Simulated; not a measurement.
# CdSe (P6_3mc): Cd_i (6-fold void), q = +1

Aim: the structure, spin and electronic states of Cd_i (6-fold void) in CdSe (P6_3mc) with charge +1. The model is a cell of 72 host atoms with 1 Cd put in.

Method: plane-wave PAW DFT, r2SCAN and PBEsol; relaxation and single points of a defect supercell at fixed charge in a uniform background.

## (1) The structure

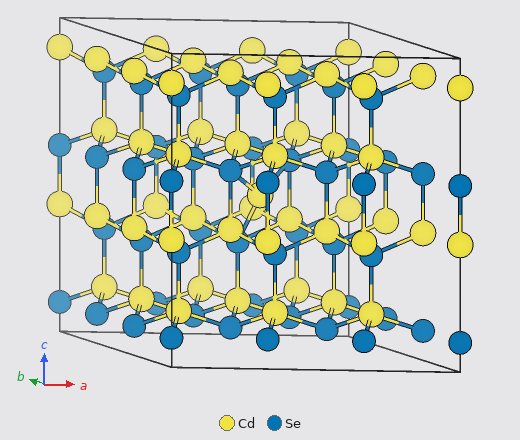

The starting structure, seen slightly off an axis (cadmium yellow, selenium blue). Bonds to atoms that aren't drawn are left out. Some periodic images of atoms are drawn too.

The cell holds 73 atoms: 37 Cd and 36 Se. Cell: a = 13.023 Å, b = 13.023 Å, c = 14.159 Å, α = 90.0°, β = 90.0°, γ = 120.0°. It derives from CdSe (space group P6_3mc). Nearest the centre at fractional (0.278, 0.722, 0.094): Cd73 at 0.00 Å, Cd18 at 2.54 Å, Se24 at 2.54 Å, Cd41 at 2.55 Å, Se43 at 2.55 Å, Se11 at 2.55 Å, Cd9 at 2.55 Å, Cd42 at 3.98 Å. The cell carries charge +1.

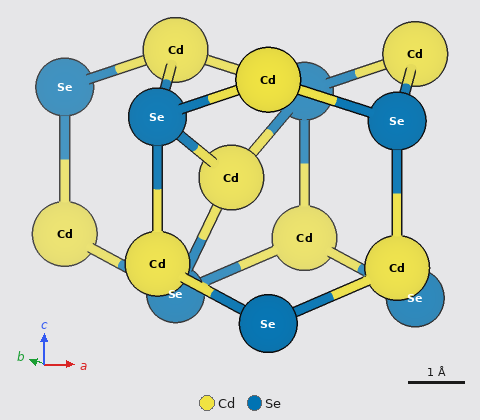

The atoms within 5 Å of the centre.

As a file:

```xyz
73
Lattice="13.0227 0.0000 0.0000 -6.5113 11.2780 0.0000 0.0000 0.0000 14.1593" Properties=species:S:1:pos:R:3 pbc="T T T"
Cd    0.0000    2.5062    0.0004
Cd    2.1704    1.2531    3.5402
Se    0.0000    2.5062    2.6615
Se    2.1704    1.2531    6.2014
Cd    0.0000    2.5062    7.0801
Cd    2.1704    1.2531   10.6199
Se    0.0000    2.5062    9.7412
Se    2.1704    1.2531   13.2810
Cd   -2.1704    6.2655    0.0004
Cd    0.0000    5.0124    3.5402
Se   -2.1704    6.2655    2.6615
Se    0.0000    5.0124    6.2014
Cd   -2.1704    6.2655    7.0801
Cd    0.0000    5.0124   10.6199
Se   -2.1704    6.2655    9.7412
Se    0.0000    5.0124   13.2810
Cd   -4.3409   10.0249    0.0004
Cd   -2.1704    8.7718    3.5402
Se   -4.3409   10.0249    2.6615
Se   -2.1704    8.7718    6.2014
Cd   -4.3409   10.0249    7.0801
Cd   -2.1704    8.7718   10.6199
Se   -4.3409   10.0249    9.7412
Se   -2.1704    8.7718   13.2810
Cd    4.3409    2.5062    0.0004
Cd    6.5113    1.2531    3.5402
Se    4.3409    2.5062    2.6615
Se    6.5113    1.2531    6.2014
Cd    4.3409    2.5062    7.0801
Cd    6.5113    1.2531   10.6199
Se    4.3409    2.5062    9.7412
Se    6.5113    1.2531   13.2810
Cd    2.1704    6.2655    0.0004
Cd    4.3409    5.0124    3.5402
Se    2.1704    6.2655    2.6615
Se    4.3409    5.0124    6.2014
Cd    2.1704    6.2655    7.0801
Cd    4.3409    5.0124   10.6199
Se    2.1704    6.2655    9.7412
Se    4.3409    5.0124   13.2810
Cd    0.0000   10.0249    0.0004
Cd    2.1704    8.7718    3.5402
Se    0.0000   10.0249    2.6615
Se    2.1704    8.7718    6.2014
Cd    0.0000   10.0249    7.0801
Cd    2.1704    8.7718   10.6199
Se    0.0000   10.0249    9.7412
Se    2.1704    8.7718   13.2810
Cd    8.6818    2.5062    0.0004
Cd   10.8522    1.2531    3.5402
Se    8.6818    2.5062    2.6615
Se   10.8522    1.2531    6.2014
Cd    8.6818    2.5062    7.0801
Cd   10.8522    1.2531   10.6199
Se    8.6818    2.5062    9.7412
Se   10.8522    1.2531   13.2810
Cd    6.5113    6.2655    0.0004
Cd    8.6818    5.0124    3.5402
Se    6.5113    6.2655    2.6615
Se    8.6818    5.0124    6.2014
Cd    6.5113    6.2655    7.0801
Cd    8.6818    5.0124   10.6199
Se    6.5113    6.2655    9.7412
Se    8.6818    5.0124   13.2810
Cd    4.3409   10.0249    0.0004
Cd    6.5113    8.7718    3.5402
Se    4.3409   10.0249    2.6615
Se    6.5113    8.7718    6.2014
Cd    4.3409   10.0249    7.0801
Cd    6.5113    8.7718   10.6199
Se    4.3409   10.0249    9.7412
Se    6.5113    8.7718   13.2810
Cd   -1.0773    8.1406    1.3310
```

Known beforehand: the electronic dielectric constant, (8.02, 8.02, 8.09), and the static one, (11.43, 11.43, 12.09), computed on the host (DFPT, PBEsol, on the r2SCAN cell), and a cell off the functional's own equilibrium shifts the ionic part.

The cell's shortest repeat is 13.0 Å.

The total moment is held at 1 μB.

## (2) Relaxing the atoms, r2SCAN

Random displacements of about 0.05 Å break the site symmetry at the start, so that the relaxation can reach a distorted minimum if there is one. Forces are taken at one point at (¼, ¼, ¼). The cell holds 1 electron fewer than the neutral one, with a uniform background that keeps it neutral on the whole. The electron count is odd, so at least one spin is unpaired; this run locks the moment at 1 μB.

The input, qp1_M1.relax/input.yaml:

```yaml
crystal:
  lattice:
    - [4.34089859, 0.0, 0.0]
    - [-2.1704493, 3.75932846, 0.0]
    - [0.0, 0.0, 7.07966368]
  atoms:
    - { symbol: Cd, position: [0.33333333, 0.66666667, 5.722e-05] }
    - { symbol: Cd, position: [0.66666667, 0.33333333, 0.50005722] }
    - { symbol: Se, position: [0.33333333, 0.66666667, 0.37594278] }
    - { symbol: Se, position: [0.66666667, 0.33333333, 0.87594278] }
  supercell: [3, 3, 2]
  defects:
    - { interstitial: { symbol: Cd, position: [0.278183, 0.721817, 0.094] } }
total_charge: 1
basis:
  ecutwfc: 500
  xc_grid: 2
hamiltonian:
  xc: r2scan
  pseudopotentials: { kind: paw, paw: { folder: soft_1 } }
kpoints:
  mp_grid: { grid: [1, 1, 1], shift: [0.25, 0.25, 0.25] }
magnetization:
  spin_polarized: true
  initial_magnetization: 1
  spin_locking: { lock_magnetization: hard }
scf:
  occupations: { method: fixed }
  max_iter: 60
output:
  forces: true
  charged_corrections:
    epsilon: [8.02, 8.02, 8.09]
    static_epsilon: [11.43, 11.43, 12.09]
relax:
  f_tol: 0.02
  max_steps: 80
  random_displacement: { amplitude: 0.05, seed: 3710 }
checkpoint:
  write: "../qp1_M1.relax.run"
  compress: false
  write_wavefunctions: true
  write_every: 100000
```

Run with:

```console
$ dft run input.yaml --threads 6 --pin off --max-ram 37683MiB --backend cuda --events-out ev --progress --plain --runs-dir out
```

Numbers of over 12 decimals in the logs are rounded to 6 here.

Output:

```text
[... repeated set-up lines and file paths are left out, and long positions are rounded to six places ...]
Warning: This run holds its total moment fixed (magnetization.spin_locking.lock_magnetization: hard) and mixes its density by anderson or broyden (scf.mixing.algorithm, typed or taken by auto). [...]
Engine: dft, x86_64-unknown-linux-gnu
Pseudopotentials: kind: paw
Pseudopotential: Cd, paw, valence charge 20, recommended cutoff 500 eV (meta_gga), soft_1/Cd.paw
Pseudopotential: Se, paw, valence charge 16, recommended cutoff 500 eV (meta_gga), soft_1/Se.paw
Functional definition: r2SCAN
  parameter k0 = 0.174
  parameter k1 = 0.065
  parameter a1 = 4.9479
  exchange = r2scan_x(k0 = k0, k1 = k1, a1 = a1)
  correlation = r2scan_c
device memory: the entry about to start is reckoned to put 18.1 GiB on a device that reports 59.9 GiB free
GPU FFT provider: cuFFT
GPU libraries: cuBLAS 13.8.2, cuFFT 12.4.0, cuSOLVER 12.3.4
Crystal: 73 atoms, lattice volume = 2079.577 Å³
Basis set: ecut = 500 eV, 52785 PW (Γ), exchange–correlation on 192×192×216 points (8 copies of the dense FFT grid, shifted against one another)
Bands: 790, of which v1, the nominal top of the filled ones, is band 658 counted from 1 (657 counted from 0)
Symmetry: 1 space group operations
k-points: 1
Non-local potential: Cd, projectors of the file, l = 0: 3, l = 1: 2, l = 2: 2, l = 3: 1
Non-local potential: Se, projectors of the file, l = 0: 2, l = 1: 2, l = 2: 3, l = 3: 1
PAW form: soft (Blöchl's): semilocal exchange-correlation on the pseudo side does not see the compensation charge
PAW frozen core: Cd, regenerated for the run's functional (the file was generated under x = pbe(κ = 0.804, μ = 0.219515), c = pbe(β = 0.066725))
PAW frozen core: Se, regenerated for the run's functional (the file was generated under x = pbe(κ = 0.804, μ = 0.219515), c = pbe(β = 0.066725))
PAW one-centre angular grid: Cd, 590 points (default); XC on 160 Gauss nodes
PAW one-centre angular grid: Se, 590 points (default); XC on 160 Gauss nodes
Initial density: superposition of atomic densities (chi_scale 0.1, normalization cell, long waves kept (reshape's long-wave potential 0.26 eV rms))
Starting moments: Σ|m| = 1 μB on 73 of 73 sites
Initial wavefunctions: pseudopotential atomic-orbital guess
GPU buffer pool allocated for 995328 grid points (all kernels)
GPU transforms: local potential and band sums: pruned to the plane-wave sphere, on 96×96×108
Functional: x = r2scan, c = r2scan; τ floored in thin density (d = 2e-4 eV/Å³)
SCF iter   1: F=—  HF=-503213.447103 eV  |F-HF|=—  |Δ(HF+E_count)|=         —  Δρ=2.63e-2 (↑2.63e-2 ↓2.63e-2)  dr2=5.55e1  dr2_τ=3.22e-2  dr2_m=4.28e-2  M=1.000 μB ∫|m|=1.025 μB  β_m=1.20  ethr=3.10e-3  ⟨swp⟩=4.0  Hψ=4442  notcnv=0  defer=258
preconditioner: auto → Resta (q_TF=auto, 2.528 Å⁻¹)  ε∞=3.5  [insulator: Δε(μ)=0.898 eV  Ē_g=13.310 eV  n_scr=562 (ndim 8)  ℏωp=20.9 eV  f_vac=0.171  ε∞_Penn≈3.5]
spin=Collinear: Resta preconditioning applied to the charge; magnetization (m = ρ↑ − ρ↓) channel mixes plain (no charge-response kernel on spin).
SCF iter   2: F=—  HF=-503201.818308 eV  |F-HF|=—  |Δ(HF+E_count)|=    1.16e1  Δρ=1.57e-2 (↑1.56e-2 ↓1.57e-2)  dr2=1.83e1  dr2_τ=1.74e-1  dr2_m=1.48e-3  M=1.000 μB ∫|m|=1.153 μB  β_m=1.20  ethr=3.10e-3  ⟨swp⟩=2.5  Hψ=2354  notcnv=0  defer=254  κ⁻¹=1.0e0(r=1)
SCF iter   3: F=—  HF=-503197.601572 eV  |F-HF|=—  |Δ(HF+E_count)|=    4.22e0  Δρ=6.23e-3 (↑6.23e-3 ↓6.02e-3)  dr2=1.77e0  dr2_τ=1.02e-2  dr2_m=2.66e-3  M=1.000 μB ∫|m|=1.183 μB  β_m=1.20  ethr=1.39e-3  ⟨swp⟩=3.0  Hψ=1928  notcnv=0  defer=261  κ⁻¹=1.6e-2(r=2)
SCF iter   4: F=—  HF=-503197.527261 eV  |F-HF|=—  |Δ(HF+E_count)|=   7.43e-2  Δρ=3.31e-3 (↑3.12e-3 ↓3.31e-3)  dr2=5.63e-1  dr2_τ=2.70e-3  dr2_m=1.67e-3  M=1.000 μB ∫|m|=1.143 μB  β_m=1.20  ethr=1.35e-4  ⟨swp⟩=2.0  Hψ=1761  notcnv=0  defer=261  κ⁻¹=7.8e-3(r=3)
SCF iter   5: F=—  HF=-503197.593834 eV  |F-HF|=—  |Δ(HF+E_count)|=   6.66e-2  Δρ=6.59e-4 (↑6.13e-4 ↓6.59e-4)  dr2=4.79e-2  dr2_τ=2.45e-4  dr2_m=6.29e-4  M=1.000 μB ∫|m|=1.139 μB  β_m=1.20  ethr=4.28e-5  ⟨swp⟩=3.0  Hψ=2572  notcnv=0  defer=261  κ⁻¹=5.9e-4(r=4)
SCF iter   6: F=—  HF=-503197.602749 eV  |F-HF|=—  |Δ(HF+E_count)|=   8.91e-3  Δρ=4.70e-4 (↑4.70e-4 ↓4.37e-4)  dr2=2.19e-2  dr2_τ=5.80e-5  dr2_m=1.23e-4  M=1.000 μB ∫|m|=1.146 μB  β_m=1.20  ethr=3.64e-6  ⟨swp⟩=2.5  Hψ=1986  notcnv=0  defer=261  κ⁻¹=2.7e-4(r=5)
SCF iter   7: F=—  HF=-503197.611542 eV  |F-HF|=—  |Δ(HF+E_count)|=   8.79e-3  Δρ=2.07e-4 (↑1.85e-4 ↓2.07e-4)  dr2=2.47e-3  dr2_τ=2.50e-5  dr2_m=4.89e-5  M=1.000 μB ∫|m|=1.149 μB  β_m=1.20  ethr=1.66e-6  ⟨swp⟩=2.0  Hψ=2606  notcnv=0  defer=261  κ⁻¹=2.9e-5(r=6)
SCF iter   8: F=—  HF=-503197.610710 eV  |F-HF|=—  |Δ(HF+E_count)|=   8.32e-4  Δρ=1.16e-4 (↑1.15e-4 ↓1.16e-4)  dr2=9.25e-4  dr2_τ=5.67e-6  dr2_m=2.53e-6  M=1.000 μB ∫|m|=1.144 μB  β_m=1.20  ethr=1.88e-7  ⟨swp⟩=2.5  Hψ=2863  notcnv=0  defer=260  κ⁻¹=7.1e-6(r=7)
SCF iter   9: F=—  HF=-503197.611253 eV  |F-HF|=—  |Δ(HF+E_count)|=   5.43e-4  Δρ=4.12e-5 (↑4.00e-5 ↓4.12e-5)  dr2=1.52e-4  dr2_τ=1.69e-6  dr2_m=2.82e-6  M=1.000 μB ∫|m|=1.145 μB  β_m=1.20  ethr=7.03e-8  ⟨swp⟩=2.0  Hψ=2639  notcnv=0  defer=261  κ⁻¹=2.5e-6(r=8)
SCF iter  10: F=—  HF=-503197.611347 eV  |F-HF|=—  |Δ(HF+E_count)|=   9.42e-5  Δρ=2.30e-5 (↑2.30e-5 ↓2.27e-5)  dr2=3.53e-5  dr2_τ=2.89e-7  dr2_m=1.65e-7  M=1.000 μB ∫|m|=1.145 μB  β_m=1.20  ethr=1.16e-8  ⟨swp⟩=2.5  Hψ=2270  notcnv=0  defer=261  κ⁻¹=1.1e-6(r=8)
SCF iter  11: F=-503197.611374 eV  HF=-503197.611368 eV  |F-HF|=6.23e-6  |Δ(HF+E_count)|=   2.09e-5  Δρ=1.26e-5 (↑1.22e-5 ↓1.26e-5)  dr2=7.79e-6  dr2_τ=1.09e-7  dr2_m=6.85e-8  M=1.000 μB ∫|m|=1.145 μB  ethr=7.60e-10  ⟨swp⟩=4.0  Hψ=4513  notcnv=0
SCF 1 converged in 11 iterations: F = -503197.611374 eV  dr2 = 7.79e-6
  greatest PAW one-centre occupation: 1.002 electrons in one spin orbital (limit 2), on the Cd atom at site 72 (counted from 0), in its partial waves of l = 0
relax step   1: F+E_penalty+E_count = -503197.61137399 eV  Δ(F+E_penalty+E_count) = +0.000e0 eV  max|allowed force component| = 2.725e0 eV/Å  Δτ_max = 0.0000 Å  (11 SCF iters, dr2 threshold 1.00e-5 eV, accepted)
[... the SCF cycles and remarks between the steps are left out from here to the last step ...]
relax step   2: F+E_penalty+E_count = -503199.60562738 eV  Δ(F+E_penalty+E_count) = -1.994e0 eV  max|allowed force component| = 7.481e-1 eV/Å  Δτ_max = 0.1947 Å  (8 SCF iters, dr2 threshold 1.00e-4 eV, accepted)
[...]
SCF iter   5: F=—  HF=-503200.409129 eV  |F-HF|=—  |Δ(HF+E_count)|=   3.06e-2  Δρ=3.54e-5 (↑3.46e-5 ↓3.54e-5)  dr2=6.43e-5  dr2_τ=8.88e-7  dr2_m=6.37e-7  M=1.000 μB ∫|m|=1.156 μB  β_m=1.20  ethr=1.51e-8  ⟨swp⟩=2.0  Hψ=2639  notcnv=0  defer=256  κ⁻¹=7.9e-5(r=4)
SCF iter   6: F=—  HF=-503200.409183 eV  |F-HF|=—  |Δ(HF+E_count)|=   5.36e-5  Δρ=1.43e-5 (↑1.43e-5 ↓1.33e-5)  dr2=1.14e-5  dr2_τ=7.22e-8  dr2_m=1.73e-7  M=1.000 μB ∫|m|=1.156 μB  β_m=1.20  ethr=4.89e-9  ⟨swp⟩=2.0  Hψ=2639  notcnv=0  defer=256  κ⁻¹=3.5e-5(r=5)
SCF iter   7: F=—  HF=-503200.409185 eV  |F-HF|=—  |Δ(HF+E_count)|=   2.47e-6  Δρ=8.27e-6 (↑7.79e-6 ↓8.27e-6)  dr2=2.96e-6  dr2_τ=2.40e-8  dr2_m=3.64e-8  M=1.000 μB ∫|m|=1.156 μB  β_m=1.20  ethr=8.69e-10  ⟨swp⟩=2.5  Hψ=2637  notcnv=0  defer=256  κ⁻¹=1.1e-5(r=6)
SCF iter   8: F=—  HF=-503200.409187 eV  |F-HF|=—  |Δ(HF+E_count)|=   1.26e-6  Δρ=3.62e-6 (↑3.60e-6 ↓3.62e-6)  dr2=5.14e-7  dr2_τ=8.69e-9  dr2_m=6.42e-9  M=1.000 μB ∫|m|=1.156 μB  β_m=1.20  ethr=2.25e-10  ⟨swp⟩=2.0  Hψ=2563  notcnv=0  defer=256  κ⁻¹=2.2e-6(r=7)
SCF iter   9: F=—  HF=-503200.409187 eV  |F-HF|=—  |Δ(HF+E_count)|=   6.26e-7  Δρ=2.13e-6 (↑2.13e-6 ↓2.12e-6)  dr2=1.69e-7  dr2_τ=2.73e-9  dr2_m=3.21e-10  M=1.000 μB ∫|m|=1.156 μB  β_m=1.20  ethr=3.91e-11  ⟨swp⟩=2.5  Hψ=2639  notcnv=0  defer=256  κ⁻¹=2.5e-7(r=8)
SCF iter  10: F=-503200.409187 eV  HF=-503200.409187 eV  |F-HF|=3.21e-8  |Δ(HF+E_count)|=   2.70e-7  Δρ=1.03e-6 (↑1.03e-6 ↓1.03e-6)  dr2=3.87e-8  dr2_τ=5.73e-10  dr2_m=3.30e-10  M=1.000 μB ∫|m|=1.156 μB  ethr=7.60e-12  ⟨swp⟩=3.0  Hψ=4136  notcnv=0
SCF 9 converged in 10 iterations: F = -503200.409187 eV  dr2 = 3.87e-8
relax step   9: F+E_penalty+E_count = -503200.40918746 eV  Δ(F+E_penalty+E_count) = -2.901e-3 eV  max|allowed force component| = 1.304e-2 eV/Å  Δτ_max = 0.0285 Å  (10 SCF iters, accepted)
NSCF: frozen V_eff on 1 k-points
the band table was solved once a step of the walk had ended and its energy, with any forces and stress, was formed, with the checks that follow a solve (6366 applications of the Hamiltonian). They found nothing against the state; [...]
iter 1 solved again at ethr=2.95e-12 eV; its pass at ethr=3.10e-3 eV (dr2=3.88e-8 eV) is discarded
SCF iter   1: F=—  HF=-503200.409187 eV  |F-HF|=—  |Δ(HF+E_count)|=         —  Δρ=1.03e-6 (↑1.03e-6 ↓1.03e-6)  dr2=3.87e-8  dr2_τ=5.72e-10  dr2_m=3.28e-10  M=1.000 μB ∫|m|=1.156 μB  β_m=1.20  ethr=2.95e-12  ⟨swp⟩=2.0  Hψ=5701  notcnv=0
SCF iter   2: F=-503200.409187 eV  HF=-503200.409187 eV  |F-HF|=1.99e-8  |Δ(HF+E_count)|=   1.57e-8  Δρ=7.78e-7 (↑7.78e-7 ↓7.77e-7)  dr2=2.44e-8  dr2_τ=3.12e-10  dr2_m=1.62e-11  M=1.000 μB ∫|m|=1.156 μB  ethr=2.94e-12  ⟨swp⟩=2.0  Hψ=2903  notcnv=0
SCF 10 converged in 2 iterations: F = -503200.409187 eV  dr2 = 2.44e-8
NSCF: frozen V_eff on 1 k-points
the band table was solved once a step of the walk had ended and its energy, with any forces and stress, was formed, with the checks that follow a solve (4792 applications of the Hamiltonian). They found nothing against the state; [...]
SCF converged after 2 iterations
Stability not checked: this state was not tested for a lower state beside it, because the mixer in use, unlike msr1, does not test its closes by its own steps (another_mixer; see scf.mixing.algorithm and scf.lower_state_search)
Magnetization: 1.0000 μB (658.0000 up, 657.0000 down)
Absolute magnetization: 1.1625 μB (∫|ρ↑−ρ↓|, with the PAW one-centre terms)
Spin contamination: 0.0025 ħ² per cell (⟨S²⟩ above its minimum at these occupations)
Per-site moments (μB) at R_I (Å): [(0.0021481, 1.090455), (-2.9867675021067604e-5, 1.093024), (-4.31215164264953e-5, 1.083716), [... 70 left out ...]
Free energy (F): -503200.409187 eV
Harris-Foulkes:  -503200.409187 eV  (|F-HF|=1.99e-8)
Internal energy: -503200.409187 eV  (E = F + TS)
E sigma→0 (E₀):  -503200.409187 eV
Fermi energy:    8.207771 (↑ 8.207771, ↓ 6.607795) eV
--- Per-component energies (eV) ---
  E_band       = -34365.514419
  E_kinetic    = 20288.950095
  E_local      = -244388.858118  (includes V_loc(G=0)·N_el)
  E_nonlocal   = -8250.857640
  E_hartree    = 118709.820822
  E_xc         = -8396.920229
  E_vxc        = -11498.477351  (∫ρ·V_xc dr)
  E_paw        = -229619.017311  (= ΣΔE_a)
  E_vpaw       = -28659.199726  (= ΣTr[D̂ρ^β])
  E_aug_tail   = 0.000244  (compensation charges beyond the density's cutoff)
  E_vtau       = 723.286670  (kinetic-family band-sum trace: ∫τ·v_τ [+ j·A + Jᵃ·Aᵃ] dr)
  E_ewald      = -151459.099394
  E_core_change = -84.427656  (= ΣΔE_core)
  E_smearing   = -0.000000  (= −TS)
  E_closure    = 0.000000  (closes the sum)
  E_deformation_potential = 12.734203  (in the stress; not in F)
  Σ components = -503200.409187   (vs F -503200.409187, Δ=0.00e0)
--- Forces (eV/Å), atoms counted from 1 ---
  atom   1  Cd    -0.00026898     0.00180703    -0.00658049
  atom   2  Cd    -0.00113344    -0.00344158     0.00282538
  [... 6 atoms left out ...]
  atom   9  Cd    -0.01248617     0.00580142    -0.00352518
  [... 1 atom left out ...]
  atom  11  Se     0.00558460    -0.00101895     0.00331858
  [... 4 atoms left out ...]
  atom  16  Se     0.00877426    -0.00546407     0.00377433
  [... 1 atom left out ...]
  atom  18  Cd     0.00301696    -0.00145110    -0.00888926
  [... 5 atoms left out ...]
  atom  24  Se     0.00818502    -0.00430240     0.00422210
  [... 16 atoms left out ...]
  atom  41  Cd    -0.01115107     0.00727049    -0.00368408
  atom  42  Cd    -0.00242945     0.00194547     0.00039196
  atom  43  Se     0.00364603    -0.00453681     0.00308562
  [... 4 atoms left out ...]
  atom  48  Se     0.00710044    -0.00647785     0.00353222
  [... 24 atoms left out ...]
  atom  73  Cd    -0.00513042     0.00334650     0.00036682
  max |Σ_I F_I| component: 9.55e-4 eV/Å
--- Charged-cell corrections in eV (Makov–Payne, q = +1.000 e, ε = [11.430, 11.430, 12.090]) ---
  F (periodic)     = -503200.409187  (uncorrected; the corrections below are reported, never added to it)
  E_corr1          = +0.137775  (monopole, q²α_M/2ε̄L, of the cell on which ε is isotropic)
  F Makov-Payne    = -503200.271412  (F + E_corr1; no measured alignment; for a localised charge, not one spread in a band: unchecked)
  no potential alignment in this run, which stands beside a crystal: run the host's input off dft write-host-input, and read the two finished runs by dft place-levels (neither reads a slab, a wire or a sheet, whose cell leaves a vacuum)
--- Band table (eV) ---
  k-point 0 ↑: bands = ["-97.8825", "-97.7494", "-97.7483", "-97.7478", [... 782 left out ...] "15.2382", "15.2762", "15.2914", "15.3376"]
  k-point 0 ↓: bands = ["-97.8634", "-97.7445", "-97.7430", "-97.7429", [... 782 left out ...] "15.2452", "15.2874", "15.3025", "15.3446"]
--- Relaxed structure (9 steps of the walk, 9 accepted, 0 SCFs on fresh bases) ---
  F+E_penalty+E_count = -503200.40918746 eV   max|allowed force component| = 1.304e-2 eV/Å
  atoms:
    - { symbol: Cd, position: [0.108727, 0.221950, -0.000877] }
    - { symbol: Cd, position: [0.220588, 0.110909, 0.251090] }
    [... 6 atoms left out ...]
    - { symbol: Cd, position: [0.099816, 0.551751, -0.006882] }
    [... 1 atom left out ...]
    - { symbol: Se, position: [0.107430, 0.555084, 0.190158] }
    [... 4 atoms left out ...]
    - { symbol: Se, position: [0.219540, 0.443562, 0.936394] }
    [... 1 atom left out ...]
    - { symbol: Cd, position: [0.217717, 0.781818, 0.255999] }
    [... 5 atoms left out ...]
    - { symbol: Se, position: [0.219985, 0.779446, 0.937052] }
    [... 16 atoms left out ...]
    - { symbol: Cd, position: [0.447659, 0.899885, -0.006991] }
    - { symbol: Cd, position: [0.561054, 0.780958, 0.255559] }
    - { symbol: Se, position: [0.444401, 0.892189, 0.190212] }
    [... 4 atoms left out ...]
    - { symbol: Se, position: [0.555214, 0.779348, 0.936520] }
    [... 24 atoms left out ...]
    - { symbol: Cd, position: [0.332247, 0.667545, 0.097113] }
```

Elapsed: 64 s, on 1 × NVIDIA H100 80GB HBM3 with 6 threads of AMD EPYC 7R13 (Zen 3), shared host; peak memory 6.8 GiB; 1.8 min of CPU time.

(Continued in part 2 of 2.)

[Logs are printed without paths, hosts, clocks, repeated set-up lines and the standing remarks that a program may print on its own settings, such as how far it seeks lower states.]

[Hosts, paths, dates, database ids (printed as entryN), source tags and the programs' standing remarks are cut or masked in the printed files.]

[A defect's name tells the site on which it was built; relaxed atoms can leave that site.]

[For some hosts the program warned that the k-mesh of the response run may be too coarse for force constants and the static dielectric constant; such warnings are not shown here.]
